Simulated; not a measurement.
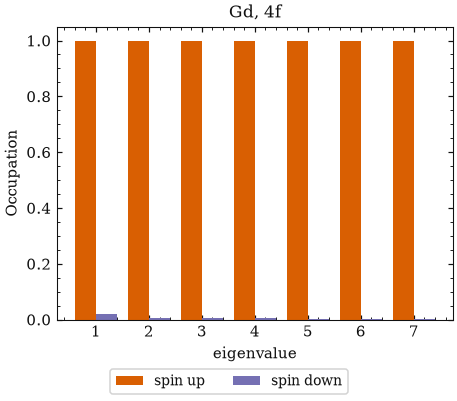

Eigenvalues of the local occupation matrix of the f shell (Löwdin-orthogonalised atomic projectors).

The material is GdBi$_{2}$BrO$_{4}$, space group P4/mmm, 8 atoms in the cell.

Computed with an electronic-structure code: DFT PBEsol+U, scalar-relativistic, plane waves, PAW, Ueff = 6 eV on Gd f, spin-polarised, 6×6×2 k mesh, 420 eV cutoff.

Q: How many states of the shell are filled, counting eigenvalues over 0.6?

A: Counting eigenvalues over 0.6 as filled, Gd has 7 filled f states (f⁷), 7 up and 0 down; the eigenvalues sum to 7.0.

The run may have settled in a state above the lowest, so this need not be the ground state. The k mesh is coarse for this system. Spin-orbit coupling is left out, which matters for Bi and Gd. Open shells can settle in several states, and this one need not be the lowest.

Run time: the PBEsol+U single point behind this (8 atoms in its input) took 6.1 s of wall time on 8 threads of Intel Xeon Platinum 8259CL (Skylake/Cascade Lake), with a peak memory of 1 GiB. The host was shared, so the time is rough. The program was a development build.
